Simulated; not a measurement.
# The platinum atom (triplet): from Hartree-Fock to the top rungs, def2-TZVPP, part 2 of 2

Gaussian basis; def2-TZVPP, core rule «outside noble gas», up to 4 orbitals frozen. Earlier steps stand in the parts before.

## (7) CCSDT(Q) on UHF

Contents of in.yaml:

```yaml
crystal:
  periodic: [false, false, false]
  atoms:
    - {symbol: Pt, position_ang: [0.000000, 0.000000, 0.000000]}
basis:
  gaussian: {orbitals: def2-TZVPP}
magnetization: {spin_polarized: true, initial_magnetization: 2}
correlation: {method: ccsdt_q, electrons: outside_noble_gas}
```

Command:

```sh
dft run in.yaml --threads 2 --pin off --events-out ev --progress --plain --max-ram 4787MiB
```

What it wrote, shortened:

```text
Functional definition: HF
  name "HF"
  cite "Fock, Z. Phys. 61, 126 (1930) doi:10.1007/BF01340294"
  parent pbe
[...]
599 factors; integrals over basis functions are off by at most 2.9e-8 eV
[...]
mean field -3221.82353044 eV, -118.3998309133 hartree, gradient 5.8e-6 eV, S^2 2.003931; 19 other end points of the search recorded, 0 dependent functions left out
determinant -3221.82353044 eV, -118.3998309133 hartree, with singles and doubles -3229.61593889 eV, -118.6861966418 hartree
determinant -3221.81785197 eV, -118.3996222334 hartree, with singles and doubles -3229.61518171 eV, -118.6861688160 hartree
determinant -3221.48181029 eV, -118.3872729295 hartree, with singles and doubles -3229.06230668 eV, -118.6658510334 hartree
determinant -3221.43708630 eV, -118.3856293531 hartree, with singles and doubles -3229.11983351 eV, -118.6679651053 hartree
[...]
determinant -3221.82353044 eV, -118.3998309133 hartree, with singles and doubles -3229.61642086 eV, -118.6862143540 hartree
determinant -3221.81785197 eV, -118.3996222334 hartree, with singles and doubles -3229.61539930 eV, -118.6861768123 hartree
determinant -3221.43708630 eV, -118.3856293531 hartree, with singles and doubles -3229.02553046 eV, -118.6644995323 hartree
4 core orbitals not correlated: weight in the atoms' cores, before any rotation towards them, 1.000 or more for the frozen orbitals, at most 0.000 for the correlated occupied ones
reference -3221.82353044 eV, -118.3998309133 hartree; 6, 4 occupied and 46, 48 virtual orbitals, 599 factors
second order -8.24459448 eV of doubles, -0.00000000 eV of singles
cycle   1  -7.64811084 eV  change    6.0e-1 eV  update   7.0e-2
[...]
cycle  18  -8.09578619 eV  change    8.1e-8 eV  update   5.2e-7
perturbative correction -0.00450851 eV, -0.0001656848 hartree
Total energy: -3229.92382514 eV, -118.6975112530 hartree
```

Wall time 20 s (2 threads of Intel Xeon 6975P-C, shared host); peak memory 0.48 GiB.

From the report: ⟨S²⟩ of the determinant 2.004 (pure triplet: 2.00); correlation -8.1003 eV; T1 0.013; largest double amplitude 0.03.

## (8) CASSCF and MRCISD+Q, 10 electrons in 6 orbitals

Contents of in.yaml:

```yaml
crystal:
  periodic: [false, false, false]
  atoms:
    - {symbol: Pt, position_ang: [0.000000, 0.000000, 0.000000]}
basis:
  gaussian: {orbitals: def2-TZVPP}
magnetization: {spin_polarized: false, initial_magnetization: 2}
correlation: {method: fic_mrcisd_q, electrons: outside_noble_gas, active_space: {window: {electrons: 10, orbitals: 6}, shells: [{species: Pt, l: s, shell: 6}, {species: Pt, l: d, shell: 5}]}}
```

Launched as before.

What it wrote, shortened:

```text
Functional definition: HF
  name "HF"
  cite "Fock, Z. Phys. 61, 126 (1930) doi:10.1007/BF01340294"
  parent pbe
[...]
599 factors; integrals over basis functions are off by at most 2.9e-8 eV
[...]
mean field -3221.73022949 eV, -118.3964021666 hartree, gradient 2.0e-6 eV, S^2 2.000000; 16 other end points of the search recorded, 0 dependent functions left out
reference -3221.73022949 eV, -118.3964021666 hartree; 10, 8 occupied and 46, 48 virtual orbitals, 599 factors
state -3221.73022949 eV, -118.3964021666 hartree
contracted CI cycle   1: correlation 0.00000000 eV, 0.0000000000 hartree, residual 3.15e1 eV
contracted CI cycle   2: correlation -7.29563565 eV, -0.2681096650 hartree, residual 2.25e0 eV
contracted CI cycle   3: correlation -7.37126558 eV, -0.2708890136 hartree, residual 5.52e-1 eV
contracted CI cycle   4: correlation -7.37453009 eV, -0.2710089822 hartree, residual 1.22e-1 eV
contracted CI cycle   5: correlation -7.37471371 eV, -0.2710157301 hartree, residual 3.11e-2 eV
contracted CI cycle   6: correlation -7.37472374 eV, -0.2710160985 hartree, residual 6.61e-3 eV
contracted CI cycle   7: correlation -7.37472424 eV, -0.2710161170 hartree, residual 1.57e-3 eV
contracted CI cycle   8: correlation -7.37472428 eV, -0.2710161184 hartree, residual 4.87e-4 eV
state -3221.73022949 eV, -118.3964021666 hartree; corrected -3229.64182449 eV, -118.6871479203 hartree
Total energy: -3229.64182449 eV, -118.6871479203 hartree
Checks for a lower state left out: starts, orbital_swaps
```

It took 1.6 s on 2 threads of Intel Xeon 6975P-C, shared host.

From the report: 20 determinants; active occupations 2.00, 2.00, 2.00, 2.00, 1.00, 1.00.

## (9) CASSCF and MRCISD+Q(relaxed), 10 electrons in 6 orbitals

Contents of in.yaml:

```yaml
crystal:
  periodic: [false, false, false]
  atoms:
    - {symbol: Pt, position_ang: [0.000000, 0.000000, 0.000000]}
basis:
  gaussian: {orbitals: def2-TZVPP}
magnetization: {spin_polarized: false, initial_magnetization: 2}
correlation: {method: fic_mrcisd_q_relaxed, electrons: outside_noble_gas, active_space: {window: {electrons: 10, orbitals: 6}, shells: [{species: Pt, l: s, shell: 6}, {species: Pt, l: d, shell: 5}]}}
```

Command:

```sh
dft run in.yaml --threads 1 --pin off --events-out ev --progress --plain --max-ram 2393MiB
```

What it wrote, shortened:

```text
Functional definition: HF
  name "HF"
  cite "Fock, Z. Phys. 61, 126 (1930) doi:10.1007/BF01340294"
  parent pbe
[...]
599 factors; integrals over basis functions are off by at most 2.9e-8 eV
[...]
mean field -3221.73022949 eV, -118.3964021666 hartree, gradient 2.0e-6 eV, S^2 2.000000; 16 other end points of the search recorded, 0 dependent functions left out
reference -3221.73022949 eV, -118.3964021666 hartree; 10, 8 occupied and 46, 48 virtual orbitals, 599 factors
state -3221.73022949 eV, -118.3964021666 hartree
contracted CI cycle   1: correlation 0.00000000 eV, 0.0000000000 hartree, residual 3.15e1 eV
contracted CI cycle   2: correlation -7.29563565 eV, -0.2681096650 hartree, residual 2.25e0 eV
contracted CI cycle   3: correlation -7.37126558 eV, -0.2708890136 hartree, residual 5.52e-1 eV
contracted CI cycle   4: correlation -7.37453009 eV, -0.2710089822 hartree, residual 1.22e-1 eV
contracted CI cycle   5: correlation -7.37471371 eV, -0.2710157301 hartree, residual 3.11e-2 eV
contracted CI cycle   6: correlation -7.37472374 eV, -0.2710160985 hartree, residual 6.61e-3 eV
contracted CI cycle   7: correlation -7.37472424 eV, -0.2710161170 hartree, residual 1.57e-3 eV
contracted CI cycle   8: correlation -7.37472428 eV, -0.2710161184 hartree, residual 4.87e-4 eV
state -3221.73022949 eV, -118.3964021666 hartree; corrected -3229.64182449 eV, -118.6871479203 hartree
Total energy: -3229.64182449 eV, -118.6871479203 hartree
Checks for a lower state left out: starts, orbital_swaps
```

Run time: 2.4 s. Hardware: 1 thread of Intel Xeon 6975P-C, shared host.

From the report: 20 determinants; active occupations 2.00, 2.00, 2.00, 2.00, 1.00, 1.00.

## (10) CASSCF and NEVPT4(SD), 10 electrons in 6 orbitals

Contents of in.yaml:

```yaml
crystal:
  periodic: [false, false, false]
  atoms:
    - {symbol: Pt, position_ang: [0.000000, 0.000000, 0.000000]}
basis:
  gaussian: {orbitals: def2-TZVPP}
magnetization: {spin_polarized: false, initial_magnetization: 2}
correlation: {method: fic_nevpt4_sd, electrons: outside_noble_gas, active_space: {window: {electrons: 10, orbitals: 6}, shells: [{species: Pt, l: s, shell: 6}, {species: Pt, l: d, shell: 5}]}}
```

Same command.

What it wrote, shortened:

```text
Functional definition: HF
  name "HF"
  cite "Fock, Z. Phys. 61, 126 (1930) doi:10.1007/BF01340294"
  parent pbe
[...]
599 factors; integrals over basis functions are off by at most 2.9e-8 eV
[...]
mean field -3221.73022949 eV, -118.3964021666 hartree, gradient 2.0e-6 eV, S^2 2.000000; 16 other end points of the search recorded, 0 dependent functions left out
reference -3221.73022949 eV, -118.3964021666 hartree; 10, 8 occupied and 46, 48 virtual orbitals, 599 factors
state -3221.73022949 eV, -118.3964021666 hartree
state -3221.73022949 eV, -118.3964021666 hartree; corrected -3229.62809322 eV, -118.6866433053 hartree
Total energy: -3229.62809322 eV, -118.6866433053 hartree
Checks for a lower state left out: starts, orbital_swaps
```

It took 2 s on 1 thread of Intel Xeon 6975P-C, shared host.

From the report: 20 determinants; active occupations 2.00, 2.00, 2.00, 2.00, 1.00, 1.00.

## (11) CASSCF and NEVPT2, 10 electrons in 6 orbitals

Contents of in.yaml:

```yaml
crystal:
  periodic: [false, false, false]
  atoms:
    - {symbol: Pt, position_ang: [0.000000, 0.000000, 0.000000]}
basis:
  gaussian: {orbitals: def2-TZVPP}
magnetization: {spin_polarized: false, initial_magnetization: 2}
correlation: {method: sc_nevpt2, electrons: outside_noble_gas, active_space: {window: {electrons: 10, orbitals: 6}, shells: [{species: Pt, l: s, shell: 6}, {species: Pt, l: d, shell: 5}]}}
```

Same command.

What it wrote, shortened:

```text
Functional definition: HF
  name "HF"
  cite "Fock, Z. Phys. 61, 126 (1930) doi:10.1007/BF01340294"
  parent pbe
[...]
599 factors; integrals over basis functions are off by at most 2.9e-8 eV
[...]
mean field -3221.73022949 eV, -118.3964021666 hartree, gradient 2.0e-6 eV, S^2 2.000000; 16 other end points of the search recorded, 0 dependent functions left out
reference -3221.73022949 eV, -118.3964021666 hartree; 10, 8 occupied and 46, 48 virtual orbitals, 599 factors
state -3221.73022949 eV, -118.3964021666 hartree
state -3221.73022949 eV, -118.3964021666 hartree; corrected -3228.96840941 eV, -118.6624003723 hartree
Total energy: -3228.96840941 eV, -118.6624003723 hartree
Checks for a lower state left out: starts, orbital_swaps
```

It took 1.6 s on 1 thread of Intel Xeon 6975P-C, shared host.

From the report: 20 determinants; active occupations 2.00, 2.00, 2.00, 2.00, 1.00, 1.00.

## (12) How many determinants matter

Natural occupations of the CASSCF valence state about the gap (report; correlated orbitals 1 to 6): 2.000, 2.000, 2.000, 2.000, 1.000, 1.000. The count of effectively unpaired electrons, Σ n²(2 − n)², is 2.00; a single determinant of this spin has 2.

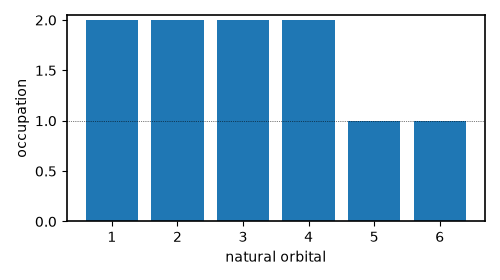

Natural occupations of the CASSCF valence state.

## (13) Misses and costs

No level here is safe as a reference; RCCSDT(Q) serves as a yardstick only. Rows without a time come out of other runs: HF, MP2 and CCSD of CCSD(T), CCSDT of CCSDT(Q), CASSCF and MRCISD of the multireference runs.

Differences are taken before rounding.

| method | energy from the lowest RHF (meV) | from RCCSDT(Q) (meV) | time |
| --- | --- | --- | --- |
| RHF | 0.0 | +8129.6 |  |
| UHF | -93.3 | +8036.3 |  |
| RMP2 | -8282.4 | -152.8 |  |
| UMP2 | -8337.9 | -208.3 |  |
| CISD | -7386.9 | +742.7 | 2.8 s |
| RCCSD | -7821.0 | +308.7 |  |
| UCCSD | -7886.2 | +243.4 |  |
| RCCSD(T) | -8138.3 | -8.7 | 7.5 s |
| UCCSD(T) | -8201.6 | -72.0 | 7.5 s |
| RCCSDT | -8125.4 | +4.2 |  |
| UCCSDT | -8189.1 | -59.5 |  |
| RCCSDT(Q) | -8129.6 | 0 | 20 s |
| UCCSDT(Q) | -8193.6 | -64.0 | 20 s |
| CASSCF valence | 0.0 | +8129.6 |  |
| NEVPT2 valence | -7238.2 | +891.4 | 1.6 s |
| NEVPT4(SD) valence | -7897.9 | +231.8 | 2 s |
| MRCISD valence | -7374.7 | +754.9 |  |
| MRCISD+Q valence | -7911.6 | +218.0 | 1.6 s |
| MRCISD+Q(relaxed) valence | -7911.6 | +218.0 | 2.4 s |

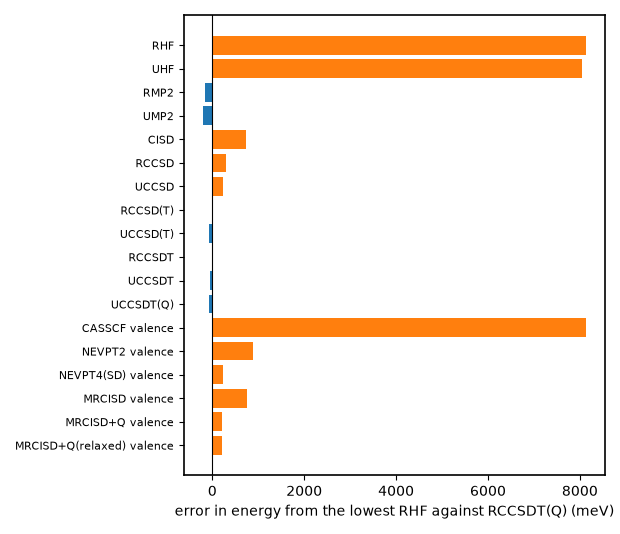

Error of each method against RCCSDT(Q).

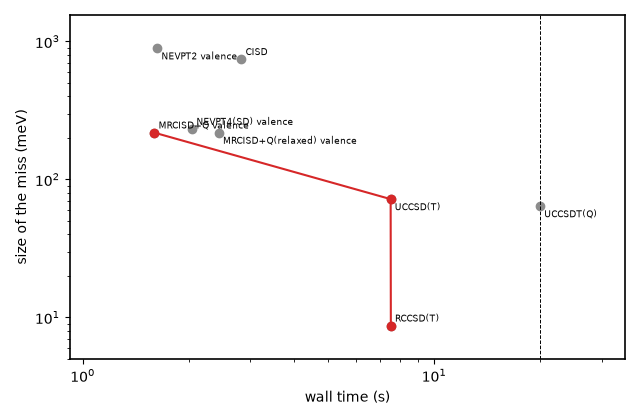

Miss against cost. Red marks the levels that no quicker level drawn beats (of those quicker than the yardstick), and the dashed line is the time of RCCSDT(Q). Times are from a shared host.

## (14) Results

What follows sums up all 2 parts.

```
                         quantity       value
   RCCSDT(Q) below the RHF energy  -8.1296 eV
              RMP2 from RCCSDT(Q)  -152.8 meV
              UMP2 from RCCSDT(Q)  -208.3 meV
             RCCSD from RCCSDT(Q)  +308.7 meV
          RCCSD(T) from RCCSDT(Q)    -8.7 meV
          UCCSD(T) from RCCSDT(Q)   -72.0 meV
         UCCSDT(Q) from RCCSDT(Q)   -64.0 meV
    NEVPT2 valence from RCCSDT(Q)  +891.4 meV
NEVPT4(SD) valence from RCCSDT(Q)  +231.8 meV
  MRCISD+Q valence from RCCSDT(Q)  +218.0 meV
                    T1 diagnostic       0.012
   effectively unpaired electrons        2.00
```

What this shows: RCCSD(T) misses by -8.7 meV, 0.1 % of the correlation energy. CCSD(T) misses by -8.7 meV on the restricted determinant and by -72.0 meV on the unrestricted one; the two need not hold the same state or core. One determinant dominates.
